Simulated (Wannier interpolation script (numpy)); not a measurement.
# Spin Hall conductivity of TiC as the cell is strained

TiC, cubic, space group Fm3̄m (No. 225); a = 4.319 Å. Bands with spin–orbit coupling from PBE in Quantum ESPRESSO were turned into Wannier functions on 6 × 6 × 6 k-points and interpolated to 126 × 126 × 126 for the sum, with Fermi occupations at 300 K. The component σ^z_xy gives the flow along x of spin along z when the field points along y; the unit is (ħ/e) S/cm, and numbers given in ħ/2e are twice as large. The other runs scale all edges of this cell.

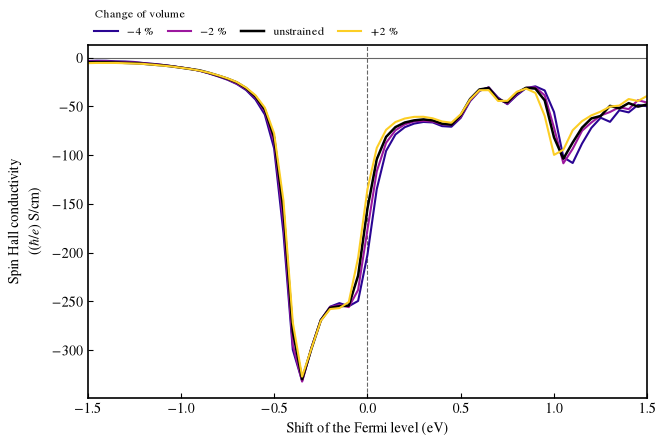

| change of volume | cell volume (Å³) | spin Hall conductivity σ^z_xy at the Fermi level ((ħ/e) S/cm) |
| --- | --- | --- |
| −4 % | 19.33 | −202 |
| −2 % | 19.73 | −176 |
| unstrained | 20.14 | −155 |
| +2 % | 20.54 | −135 |

At the Fermi level the spin Hall conductivity σ^z_xy rises steadily from −202 to −135 (ħ/e) S/cm as the cell grows. Each curve has its own Fermi level as zero. This is the intrinsic part alone; skew scattering and side jump are left out.

Unless a measurement is named, the values are calculated.

Wall times in the study that this comes from, which may hold more runs than are used here (PBE, spin-orbit, TiC, 2 atoms, cutoff 966 eV), on shared hosts:

| program | run | k-mesh | hardware | runs | wall time |
| --- | --- | --- | --- | --- | --- |
| Quantum ESPRESSO's pw.x | SCF | 8×8×8 | 8 MPI ranks of Arm Neoverse V2 | 4 | 5.6 to 5.8 s each |
| Quantum ESPRESSO's pw.x | states at fixed density | 6×6×6 | 8 MPI ranks of Arm Neoverse V2 | 4 | 40 to 44 s each |
| Wannier interpolation script | sums over meshes up to 126×126×126 | 6×6×6 | 8 threads of Arm Neoverse V2 | 4 | 31 to 33 s each |

Each time is that of one step. Some steps read the files of earlier runs, which need not all be listed here.
